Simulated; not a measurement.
**AlH3 (R-3c): H_i (6-fold void), q = +1**

Wanted: the geometry of H_i (6-fold void) at charge +1 in AlH3 (R-3c), and the states that it brings. We take a cell of 64 host atoms with 1 H put in.

Calculated with an electronic-structure code; plane-wave PAW DFT, PBEsol; relaxation and single points of a defect supercell at fixed charge in a uniform background.

### Step 1. Starting point

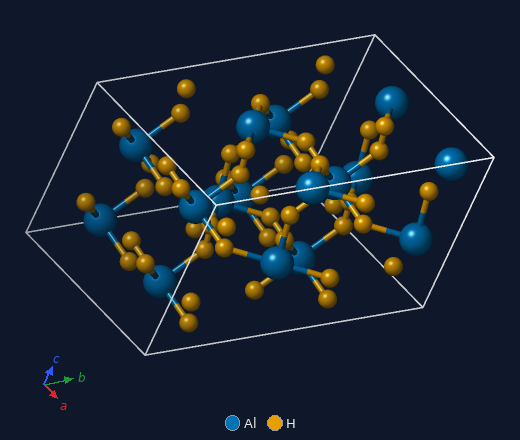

Start, viewed slightly off an axis; aluminium blue, hydrogen orange. Bonds to atoms that aren't drawn are left out.

The cell holds 65 atoms: 16 Al and 49 H. Cell: a = 9.317 Å, b = 9.317 Å, c = 9.317 Å, α = 55.6°, β = 55.6°, γ = 55.6°. It derives from AlH3 (space group R-3c). Nearest the centre at fractional (0.091, 0.091, 0.091): H65 at 0.00 Å, H15 at 1.71 Å, H22 at 1.71 Å, H37 at 1.71 Å, H36 at 1.83 Å, H19 at 1.83 Å, H16 at 1.83 Å, Al2 at 2.13 Å. The cell carries charge +1.

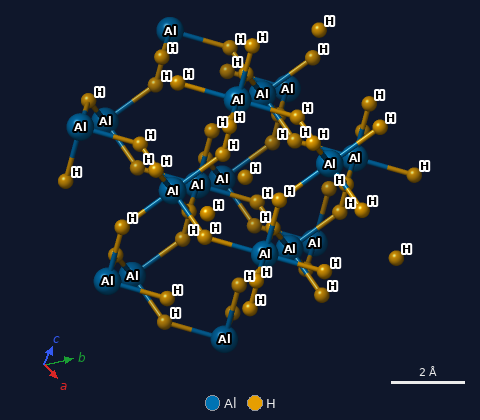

The atoms within 5 Å of the centre. Bonds to atoms that aren't drawn are left out.

Structure file:

```xyz
65
Lattice="4.3455 2.5088 7.8505 -4.3455 2.5088 7.8505 0.0000 -5.0177 7.8505" Properties=species:S:1:pos:R:3 pbc="T T T"
Al    0.0000    0.0000    5.8878
Al    0.0000    0.0000    0.0000
H    -0.7552    1.2008    4.9065
H     1.4175    0.0536    4.9065
H     0.6623    1.2544    6.8691
H    -1.4175   -0.0536    6.8691
H     0.7552   -1.2008    6.8691
H    -0.6623   -1.2544    4.9065
Al    0.0000   -2.5088    9.8131
Al    0.0000   -2.5088    3.9252
H    -0.7552   -1.3081    8.8318
H     1.4175   -2.4552    8.8318
H     0.6623   -1.2544   10.7944
H    -1.4175   -2.5625   10.7944
H     0.7552   -3.7096   10.7944
H    -0.6623   -3.7633    8.8318
Al   -2.1727    1.2544    9.8131
Al   -2.1727    1.2544    3.9252
H    -2.9279    2.4552    8.8318
H    -0.7552    1.3081    8.8318
H    -1.5104    2.5088   10.7944
H    -3.5902    1.2008   10.7944
H    -1.4175    0.0536   10.7944
H    -2.8350    0.0000    8.8318
Al   -2.1727   -1.2544   13.7383
Al   -2.1727   -1.2544    7.8505
H    -2.9279   -0.0536   12.7570
H    -0.7552   -1.2008   12.7570
H    -1.5104    0.0000   14.7196
H    -3.5902   -1.3081   14.7196
H    -1.4175   -2.4552   14.7196
H    -2.8350   -2.5088   12.7570
Al    2.1727    1.2544    9.8131
Al    2.1727    1.2544    3.9252
H     1.4175    2.4552    8.8318
H     3.5902    1.3081    8.8318
H     2.8350    2.5088   10.7944
H     0.7552    1.2008   10.7944
H     2.9279    0.0536   10.7944
H     1.5104    0.0000    8.8318
Al    2.1727   -1.2544   13.7383
Al    2.1727   -1.2544    7.8505
H     1.4175   -0.0536   12.7570
H     3.5902   -1.2008   12.7570
H     2.8350    0.0000   14.7196
H     0.7552   -1.3081   14.7196
H     2.9279   -2.4552   14.7196
H     1.5104   -2.5088   12.7570
Al    0.0000    2.5088   13.7383
Al    0.0000    2.5088    7.8505
H    -0.7552    3.7096   12.7570
H     1.4175    2.5625   12.7570
H     0.6623    3.7633   14.7196
H    -1.4175    2.4552   14.7196
H     0.7552    1.3081   14.7196
H    -0.6623    1.2544   12.7570
Al    0.0000    0.0000   17.6635
Al    0.0000    0.0000   11.7757
H    -0.7552    1.2008   16.6822
H     1.4175    0.0536   16.6822
H     0.6623    1.2544   18.6448
H    -1.4175   -0.0536   18.6448
H     0.7552   -1.2008   18.6448
H    -0.6623   -1.2544   16.6822
H     0.0000    0.0000    2.1330
```

Screening for the image-charge correction: ε∞ = (4.97, 4.97, 5.17), ε0 = (11.61, 11.61, 14.44), computed on the host (DFPT, PBEsol).

The cell's shortest repeat is 8.7 Å.

### Step 2. Relaxing the atoms, PBEsol

Each atom starts 0.08 Å or so off its site in a random direction: a symmetric start keeps its symmetry, and would miss off-centre moves and Jahn–Teller distortions. Forces are taken at one point at (¼, ¼, ¼). The cell holds 1 electron fewer than the neutral one, with a uniform background that keeps it neutral on the whole.

qp1.relax/input.yaml

```yaml
crystal:
  lattice:
    - [2.17272665, 1.25442433, 3.92522725]
    - [-2.17272665, 1.25442433, 3.92522725]
    - [0.0, -2.50884861, 3.92522727]
  atoms:
    - { symbol: Al, position: [0.5, 0.5, 0.5] }
    - { symbol: Al, position: [0.0, 0.0, 0.0] }
    - { symbol: H, position: [0.40241194, 0.75, 0.09758806] }
    - { symbol: H, position: [0.75, 0.09758806, 0.40241194] }
    - { symbol: H, position: [0.90241194, 0.59758806, 0.25] }
    - { symbol: H, position: [0.25, 0.90241194, 0.59758806] }
    - { symbol: H, position: [0.59758806, 0.25, 0.90241194] }
    - { symbol: H, position: [0.09758806, 0.40241194, 0.75] }
  supercell: [2, 2, 2]
  defects:
    - { interstitial: { symbol: H, position: [0.090567, 0.090567, 0.090567] } }
total_charge: 1
basis:
  ecutwfc: 420
  xc_grid: 2
hamiltonian:
  xc: pbesol
kpoints:
  mp_grid: { grid: [1, 1, 1], shift: [0.25, 0.25, 0.25] }
scf:
  occupations: { method: fixed }
  max_iter: 80
output:
  forces: true
  charged_corrections:
    epsilon: [4.97, 4.97, 5.17]
    static_epsilon: [11.61, 11.61, 14.44]
relax:
  f_tol: 0.02
  max_steps: 80
  random_displacement: { amplitude: 0.08, seed: 6243 }
checkpoint:
  write: "../qp1.relax.run"
  compress: false
  write_wavefunctions: true
  write_every: 100000
```

On the command line:

```sh
dft run input.yaml --threads 2 --pin off --max-ram 3768MiB --backend cpu --events-out ev --progress --plain --runs-dir out
```

Numbers of over 12 decimals in the logs are rounded to 6 here.

The log of the run:

```text
[... repeated set-up lines and file paths are left out, and long positions are rounded to six places ...]
Engine: dft, x86_64-unknown-linux-gnu
Pseudopotentials: kind: paw
Pseudopotential: Al, paw, valence charge 3, recommended cutoff 420 eV (normal), Al.paw
Pseudopotential: H, paw, valence charge 1, recommended cutoff 420 eV (normal), H.paw
Functional definition: PBEsol
  exchange = pbesol_x
  correlation = pbesol_c
Crystal: 65 atoms, lattice volume = 513.518 Å³
Basis set: ecut = 420 eV, 10017 PW (Γ), exchange–correlation on 128×128×128 points (8 copies of the dense FFT grid, shifted against one another)
Bands: 113, of which v1, the nominal top of the filled ones, is band 48 counted from 1 (47 counted from 0)
Symmetry: 1 space group operations
k-points: 1
Non-local potential: Al, projectors of the file, l = 0: 2, l = 1: 2, l = 2: 1
Non-local potential: H, projectors of the file, l = 0: 2, l = 1: 1
PAW form: soft (Blöchl's): semilocal exchange-correlation on the pseudo side does not see the compensation charge
PAW frozen core: Al, regenerated for the run's functional, and the local potential with it (the file was generated under x = pbe(κ = 0.804, μ = 0.219515), c = pbe(β = 0.066725))
PAW one-centre angular grid: Al, 110 points (default); XC on 64 Gauss nodes
PAW one-centre angular grid: H, 110 points (default); XC on 64 Gauss nodes
Initial density: superposition of atomic densities (neutral atoms scaled as one to the charged cell's electrons: chi_scale 0, normalization atom), corrected by the library's trained network
Initial wavefunctions: pseudopotential atomic-orbital guess
Functional: x = pbesol(κ = 0.804, μ = 0.123457), c = pbesol(β = 0.046)
SCF iter   1: F=—  HF=-9157.917770 eV  |F-HF|=—  |Δ(HF+E_count)|=         —  Δρ=1.19e-2  dr2=1.25e0  ethr=1.77e-3  ⟨swp⟩=4.0  Hψ=372  notcnv=0  defer=63
preconditioner: auto → Resta (q_TF=auto, 2.063 Å⁻¹)  ε∞=3.0  [insulator: Δε(μ)=2.170 eV  Ē_g=11.415 eV  n_scr=70 (ndim 8)  ℏωp=16.1 eV  f_vac=0.000  ε∞_Penn≈3.0]
SCF iter   2: F=—  HF=-9157.613660 eV  |F-HF|=—  |Δ(HF+E_count)|=   3.04e-1  Δρ=4.43e-3  dr2=9.28e-2  ethr=1.30e-3  ⟨swp⟩=2.0  Hψ=122  notcnv=0  defer=62
SCF iter   3: F=—  HF=-9157.591862 eV  |F-HF|=—  |Δ(HF+E_count)|=   2.18e-2  Δρ=1.54e-3  dr2=1.09e-2  ethr=9.66e-5  ⟨swp⟩=3.0  Hψ=103  notcnv=0  defer=63
SCF iter   4: F=—  HF=-9157.589948 eV  |F-HF|=—  |Δ(HF+E_count)|=   1.91e-3  Δρ=1.81e-4  dr2=1.98e-4  ethr=1.14e-5  ⟨swp⟩=3.0  Hψ=103  notcnv=0  defer=63
SCF iter   5: F=—  HF=-9157.590101 eV  |F-HF|=—  |Δ(HF+E_count)|=   1.52e-4  Δρ=4.54e-5  dr2=1.38e-5  ethr=2.06e-7  ⟨swp⟩=2.0  Hψ=161  notcnv=0  defer=61
SCF iter   6: F=-9157.590105 eV  HF=-9157.590104 eV  |F-HF|=1.63e-7  |Δ(HF+E_count)|=   3.86e-6  Δρ=8.98e-6  dr2=5.55e-7  ethr=1.04e-8  ⟨swp⟩=4.0  Hψ=222  notcnv=0
SCF 1 converged in 6 iterations: F = -9157.590105 eV  dr2 = 5.55e-7
  greatest PAW one-centre occupation: 0.397 electrons in one spin orbital (limit 2), on the Al atom at site 24 (counted from 0), in its partial waves of l = 0
relax step   1: F+E_penalty+E_count = -9157.59010459 eV  Δ(F+E_penalty+E_count) = +0.000e0 eV  max|allowed force component| = 2.639e0 eV/Å  Δτ_max = 0.0000 Å  (6 SCF iters, dr2 threshold 1.00e-5 eV, accepted)
[... the SCF cycles and remarks between the steps are left out from here to the last step ...]
relax step   2: F+E_penalty+E_count = -9159.47514023 eV  Δ(F+E_penalty+E_count) = -1.885e0 eV  max|allowed force component| = 9.553e-1 eV/Å  Δτ_max = 0.1949 Å  (5 SCF iters, dr2 threshold 1.00e-4 eV, accepted)
relax step   3: F+E_penalty+E_count = -9160.04637309 eV  Δ(F+E_penalty+E_count) = -5.712e-1 eV  max|allowed force component| = 1.120e0 eV/Å  Δτ_max = 0.1902 Å  (4 SCF iters, dr2 threshold 5.70e-5 eV, accepted)
relax step   4: F+E_penalty+E_count = -9160.50336870 eV  Δ(F+E_penalty+E_count) = -4.570e-1 eV  max|allowed force component| = 6.467e-1 eV/Å  Δτ_max = 0.1962 Å  (4 SCF iters, dr2 threshold 1.00e-4 eV, accepted)
relax step   5: F+E_penalty+E_count = -9160.75604364 eV  Δ(F+E_penalty+E_count) = -2.527e-1 eV  max|allowed force component| = 1.393e0 eV/Å  Δτ_max = 0.1949 Å  (4 SCF iters, dr2 threshold 1.00e-4 eV, accepted)
relax step   6: F+E_penalty+E_count = -9160.94786226 eV  Δ(F+E_penalty+E_count) = -1.918e-1 eV  max|allowed force component| = 4.249e-1 eV/Å  Δτ_max = 0.1949 Å  (4 SCF iters, dr2 threshold 1.00e-4 eV, accepted)
relax step   7: F+E_penalty+E_count = -9161.01382818 eV  Δ(F+E_penalty+E_count) = -6.597e-2 eV  max|allowed force component| = 1.832e-1 eV/Å  Δτ_max = 0.2000 Å  (5 SCF iters, dr2 threshold 1.68e-5 eV, accepted)
relax step   8: F+E_penalty+E_count = -9161.04276918 eV  Δ(F+E_penalty+E_count) = -2.894e-2 eV  max|allowed force component| = 9.320e-1 eV/Å  Δτ_max = 0.1937 Å  (5 SCF iters, dr2 threshold 3.12e-6 eV, accepted)
relax step   9: F+E_penalty+E_count = -9161.06395084 eV  Δ(F+E_penalty+E_count) = -2.118e-2 eV  max|allowed force component| = 5.336e-1 eV/Å  Δτ_max = 0.1995 Å  (4 SCF iters, dr2 threshold 1.00e-4 eV, accepted)
relax step  10: F+E_penalty+E_count = -9161.11772667 eV  Δ(F+E_penalty+E_count) = -5.378e-2 eV  max|allowed force component| = 3.014e-1 eV/Å  Δτ_max = 0.2000 Å  (4 SCF iters, dr2 threshold 9.33e-5 eV, accepted)
relax step  11: F+E_penalty+E_count = -9161.10134731 eV  Δ(F+E_penalty+E_count) = +1.638e-2 eV  max|allowed force component| = 3.045e-1 eV/Å  Δτ_max = 0.2000 Å  (5 SCF iters, dr2 threshold 2.90e-5 eV, rejected (line search))
relax step  12: F+E_penalty+E_count = -9161.15470528 eV  Δ(F+E_penalty+E_count) = -3.698e-2 eV  max|allowed force component| = 5.481e-2 eV/Å  Δτ_max = 0.1000 Å  (6 SCF iters, accepted)
relax step  13: F+E_penalty+E_count = -9161.15708418 eV  Δ(F+E_penalty+E_count) = -2.379e-3 eV  max|allowed force component| = 2.755e-2 eV/Å  Δτ_max = 0.0675 Å  (5 SCF iters, accepted)
SCF iter   1: F=—  HF=-9161.158860 eV  |F-HF|=—  |Δ(HF+E_count)|=         —  Δρ=9.56e-4  dr2=2.89e-3  ethr=3.02e-5  ⟨swp⟩=4.0  Hψ=206  notcnv=0  defer=63
SCF iter   2: F=—  HF=-9161.158300 eV  |F-HF|=—  |Δ(HF+E_count)|=   5.61e-4  Δρ=4.89e-4  dr2=7.21e-4  ethr=3.01e-6  ⟨swp⟩=1.0  Hψ=121  notcnv=0  defer=63
SCF iter   3: F=—  HF=-9161.158136 eV  |F-HF|=—  |Δ(HF+E_count)|=   1.63e-4  Δρ=1.89e-5  dr2=1.79e-6  ethr=7.51e-7  ⟨swp⟩=3.0  Hψ=100  notcnv=0  defer=61
SCF iter   4: F=—  HF=-9161.158298 eV  |F-HF|=—  |Δ(HF+E_count)|=   1.62e-4  Δρ=4.44e-6  dr2=1.14e-7  ethr=1.04e-10  ⟨swp⟩=4.0  Hψ=261  notcnv=0
SCF iter   5: F=-9161.158298 eV  HF=-9161.158298 eV  |F-HF|=1.15e-9  |Δ(HF+E_count)|=   4.18e-8  Δρ=7.44e-7  dr2=4.07e-9  ethr=1.04e-10  ⟨swp⟩=3.0  Hψ=213  notcnv=0
SCF 14 converged in 5 iterations: F = -9161.158298 eV  dr2 = 4.07e-9
relax step  14: F+E_penalty+E_count = -9161.15829796 eV  Δ(F+E_penalty+E_count) = -1.214e-3 eV  max|allowed force component| = 9.300e-3 eV/Å  Δτ_max = 0.0269 Å  (5 SCF iters, accepted)
NSCF: frozen V_eff on 1 k-points
the band table was solved once a step of the walk had ended and its energy, with any forces and stress, was formed, with the checks that follow a solve (806 applications of the Hamiltonian). They found nothing against the state; [...]
SCF converged after 5 iterations
Free energy (F): -9161.158298 eV
Harris-Foulkes:  -9161.158298 eV  (|F-HF|=1.15e-9)
Internal energy: -9161.158298 eV  (E = F + TS)
E sigma→0 (E₀):  -9161.158298 eV
Fermi energy:    1.427439 eV
--- Per-component energies (eV) ---
  E_band       = -162.612346
  E_kinetic    = 1050.976696
  E_local      = -641.654296  (includes V_loc(G=0)·N_el)
  E_nonlocal   = 223.344138
  E_hartree    = 159.465968
  E_xc         = -1059.969397
  E_vxc        = -1027.388520  (∫ρ·V_xc dr)
  E_paw        = -7297.954100  (= ΣΔE_a)
  E_vpaw       = -86.760527  (= ΣTr[D̂ρ^β])
  E_aug_tail   = -0.061754  (compensation charges beyond the density's cutoff)
  E_ewald      = -1595.611778
  E_core_change = 0.306224  (= ΣΔE_core)
  E_smearing   = -0.000000  (= −TS)
  E_closure    = 0.000000  (closes the sum)
  E_deformation_potential = 10.716201  (in the stress; not in F)
  Σ components = -9161.158298   (vs F -9161.158298, Δ=0.00e0)
--- Forces (eV/Å), atoms counted from 1 ---
  atom   1  Al    -0.00277562    -0.00081545     0.00408899
  atom   2  Al     0.00240267     0.00321940    -0.00509765
  [... 6 atoms left out ...]
  atom   9  Al     0.00242429     0.00312884    -0.00180408
  [... 5 atoms left out ...]
  atom  15  H     -0.00148243     0.00127831    -0.00122211
  atom  16  H      0.00157970    -0.00137472     0.00049224
  [... 2 atoms left out ...]
  atom  19  H     -0.00237071     0.00027921    -0.00319496
  [... 2 atoms left out ...]
  atom  22  H     -0.00155801    -0.00017050    -0.00907708
  [... 10 atoms left out ...]
  atom  33  Al    -0.00602866     0.00003725    -0.00163895
  [... 2 atoms left out ...]
  atom  36  H      0.00282946     0.00071741     0.00268882
  atom  37  H      0.00125239     0.00211552     0.00214284
  [... 27 atoms left out ...]
  atom  65  H      0.00271013     0.00041683     0.00929949
  max |Σ_I F_I| component: 2.03e-5 eV/Å
--- Charged-cell corrections in eV (Makov–Payne, q = +1.000 e, ε = [11.610, 11.610, 14.440]) ---
  F (periodic)     = -9161.158298  (uncorrected; the corrections below are reported, never added to it)
  E_corr1          = +0.207983  (monopole, q²α_M/2ε̄L, of the cell on which ε is isotropic)
  F Makov-Payne    = -9160.950315  (F + E_corr1; no measured alignment; for a localised charge, not one spread in a band: unchecked)
  no potential alignment in this run, which stands beside a crystal: run the host's input off dft write-host-input, and read the two finished runs by dft place-levels (neither reads a slab, a wire or a sheet, whose cell leaves a vacuum)
--- Band table (eV) ---
  k-point 0: bands = ["-7.4806", "-6.4626", "-5.7372", "-5.1860", [... 105 left out ...] "13.1822", "13.2471", "13.3813", "13.4845"]
--- Relaxed structure (14 steps of the walk, 13 accepted, 0 SCFs on fresh bases) ---
  F+E_penalty+E_count = -9161.15829796 eV   max|allowed force component| = 9.300e-3 eV/Å
  atoms:
    - { symbol: Al, position: [0.250936, 0.250466, 0.247341] }
    - { symbol: Al, position: [6.40481853858237e-5, 0.000463, -0.002603] }
    [... 6 atoms left out ...]
    - { symbol: Al, position: [0.250721, 0.250692, 0.746782] }
    [... 5 atoms left out ...]
    - { symbol: H, position: [0.299163, 0.122918, 0.949695] }
    - { symbol: H, position: [0.048483, 0.201658, 0.873852] }
    [... 2 atoms left out ...]
    - { symbol: H, position: [0.205356, 0.868932, 0.048275] }
    [... 2 atoms left out ...]
    - { symbol: H, position: [0.080526, 0.987423, 0.264310] }
    [... 10 atoms left out ...]
    - { symbol: Al, position: [0.748663, 0.253552, 0.245549] }
    [... 2 atoms left out ...]
    - { symbol: H, position: [0.883452, 0.045404, 0.202652] }
    - { symbol: H, position: [0.951798, 0.298181, 0.124852] }
    [... 27 atoms left out ...]
    - { symbol: H, position: [0.170171, -0.016079, 0.260063] }
```

Run time: 43 s. Hardware: 2 threads of Intel Xeon Platinum 8259CL at 2.50GHz (Skylake/Cascade Lake), shared host; peak memory 0.73 GiB.

Relaxation path:

| step | energy less that of the first step (eV) | largest force component (eV/Å) |
| --- | --- | --- |
| 1 | 0.0000 | 2.6388 |
| 2 | -1.8850 | 0.9553 |
| 3 | -2.4563 | 1.1201 |
| 4 | -2.9133 | 0.6467 |
| 5 | -3.1659 | 1.3927 |
| 6 | -3.3578 | 0.4249 |
| 7 | -3.4237 | 0.1832 |
| 8 | -3.4527 | 0.9320 |
| 9 | -3.4738 | 0.5336 |
| 10 | -3.5276 | 0.3014 |
| 11 | -3.5112 | 0.3045 |
| 12 | -3.5646 | 0.0548 |
| 13 | -3.5670 | 0.0276 |
| 14 | -3.5682 | 0.0093 |

Relaxation step 11 was tried and not accepted.

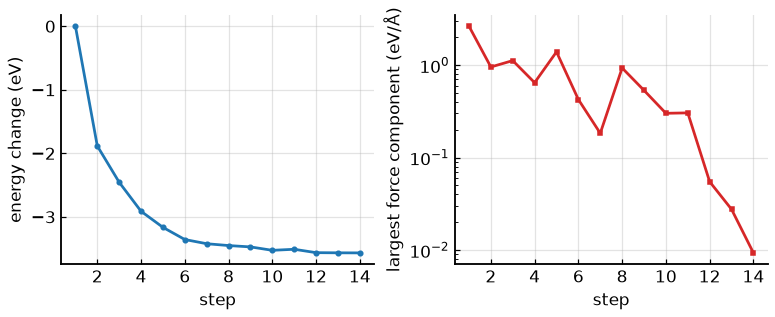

Energy and largest force along the relaxation.

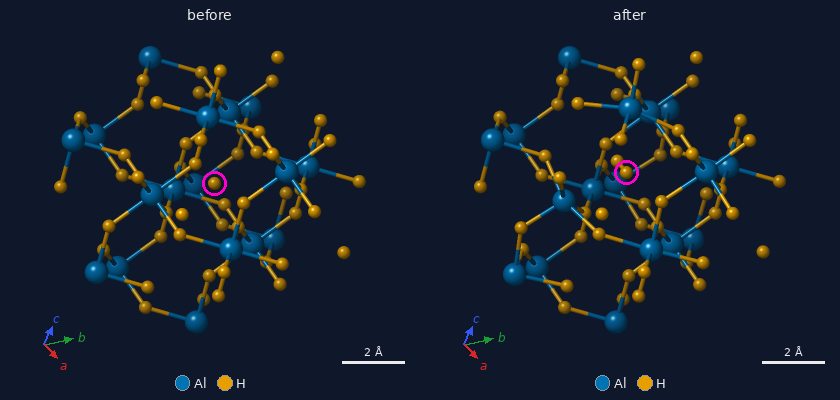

Before and after: the atoms that start within 5 Å of the centre. H65, which moves most, is ringed if it is among them. Bonds to atoms that aren't drawn are left out.

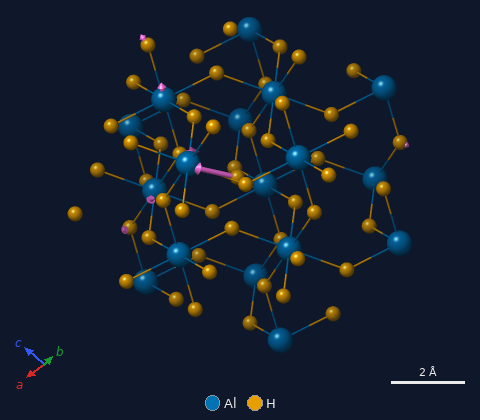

Displacements in the relaxation from the typed sites near the centre, scaled, the mean shift taken out; the longest in the cell stands for 1.65 Å. Bonds to atoms that aren't drawn are left out.

The atoms that moved most (Å, from the sites as typed, ahead of the random displacement, the mean shift of all atoms taken out):

| atom | dx | dy | dz | length |
| --- | --- | --- | --- | --- |
| H65 | 0.799 | -0.916 | 1.119 | 1.652 |
| H22 | -0.361 | 0.154 | -0.335 | 0.516 |
| Al17 | 0.252 | 0.043 | -0.193 | 0.320 |
| Al10 | -0.163 | -0.197 | 0.169 | 0.306 |
| H20 | 0.200 | -0.087 | -0.128 | 0.253 |
| H44 | -0.025 | -0.217 | 0.102 | 0.241 |
| H46 | -0.070 | 0.122 | -0.013 | 0.141 |
| H61 | -0.045 | 0.083 | -0.022 | 0.097 |

The largest force component ends at 0.0093 eV/Å, within the tolerance of 0.02 eV/Å. The energy fell by 3.57 eV, counted from the randomly displaced start.

Neighbours of H65 at the end:

| atom | distance (Å) |
| --- | --- |
| H22 | 0.796 |
| H4 | 1.928 |
| Al10 | 2.199 |
| Al17 | 2.220 |
| H8 | 2.243 |
| H21 | 2.246 |
| H15 | 2.255 |
| H27 | 2.356 |

Among the atoms that came to bonding distance: H65–H22 0.80 Å (from 1.71).

[end of part 1 of 2]

[Logs are printed without paths, hosts, clocks, repeated set-up lines and the standing remarks that a program may print on its own settings, such as how far it seeks lower states.]

[Hosts, paths, dates, database ids (printed as entryN), source tags and the programs' standing remarks are cut or masked in the printed files.]

[A defect's name tells the site on which it was built; relaxed atoms can leave that site.]

[For some hosts the program warned that the k-mesh of the response run may be too coarse for force constants and the static dielectric constant; such warnings are not shown here.]
